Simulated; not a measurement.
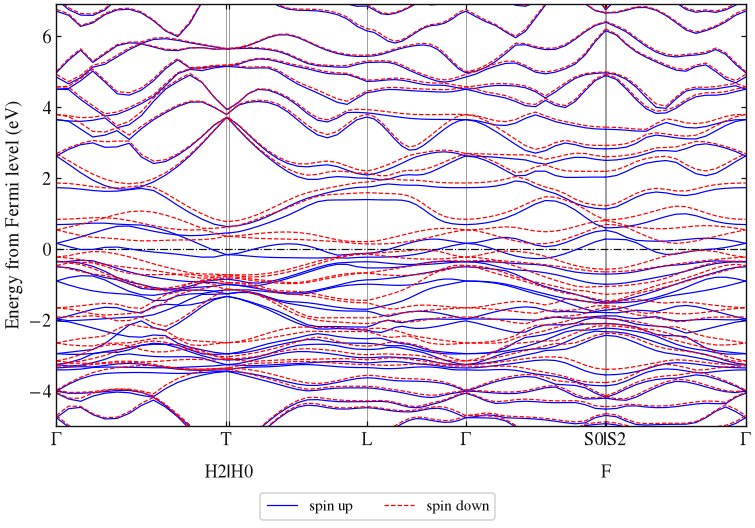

Band structure. Energies are counted from the Fermi level.

### Which Bravais lattice do the labels of the path belong to?

A rhombohedral lattice: the path Γ–T–H2|H0–L–Γ–S0|S2–F–Γ runs through the special points of its Brillouin zone.

System: CoGe4Ru3, space group R3 (No. 146), 8 atoms in the cell.

Method: DFT PBE, scalar-relativistic, plane waves, PAW, spin-polarised, 12×12×12 k mesh, 420 eV cutoff.

### Metal, semiconductor or insulator?

A metal: bands cross the Fermi level along this path.

### On which lines of the path do bands cross the Fermi level?

Bands cross the Fermi level on Γ–T, H0–L, L–Γ, Γ–S0 and F–Γ, and not on T–H2 and S2–F.

The structure is an invented one, so it need not be a known or stable phase.

Time and hardware: a run of the calculation behind this (8 atoms in its input, 3 SCF iterations) took 9.7 min on 4 threads of Arm Neoverse V1, with a peak memory of 4.1 GiB. The host was shared, so the time is rough. The program was a development build.
